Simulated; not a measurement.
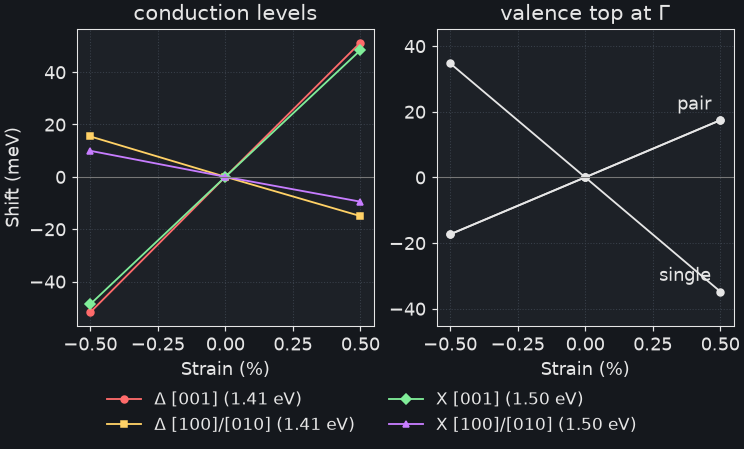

Shifts of the lowest conduction level at the points named, against the centre of the valence top at Γ (unstrained energies in the legend), and the splitting of that top about its centre. Directions are on the cubic axes. Δ is the valley on the line from Γ to X. The lowest empty level at Γ is degenerate or close to the next one, and isn't followed.

System: zincblende BP, space group F-43m, 2 atoms in the primitive cell, in a cell relaxed beforehand; cubic a = 4.537 Å. Here the cell is stretched along z by ±0.5 %, with x and y held, and the atoms are carried along without relaxing. Method: r2SCAN, built-in PAW set, no spin polarisation, no spin-orbit coupling, 8×8×8 k mesh, 500 eV cutoff, fixed occupations.

**How fast does each conduction level move?**

For each 1 % of strain: +103 meV at Δ [001], −30 meV at Δ [100]/[010], +97 meV at X [001] and −19 meV at X [100]/[010].

**What shear deformation potential follows for the Δ valleys?**

For the Δ valleys E[001] − E[100] = Ξu (εzz − εxx), and the splitting is +133 meV for 1 %, so Ξu = 13.3 eV.

**What shear deformation potential follows for the X levels?**

For the X levels E[001] − E[100] = Ξu (εzz − εxx), and the splitting is +117 meV for 1 %, so Ξu = 11.7 eV.

**How does the valence top split?**

The threefold valence top splits at 104 meV for each 1 % of strain; under tension the single level lies below the pair. With E(single) − E(pair) = 3b (εzz − εxx), b = −3.48 eV.

The PAW data sets were made with another functional. LDA, GGA and most meta-GGA functionals understate gaps. Spin-orbit coupling, left out here, splits this threefold top even without strain.

Timing: 3 timed runs behind this (inputs of 2 atoms) took 2.3 to 3.9 s of wall time each, on one thread of Arm Neoverse V2. Launch command: `dft run input.yaml --threads 1 --pin off --max-ram 3072MiB --backend cpu --events-out ev --progress --plain --runs-dir out`. The hosts were shared, and the program was a development build.
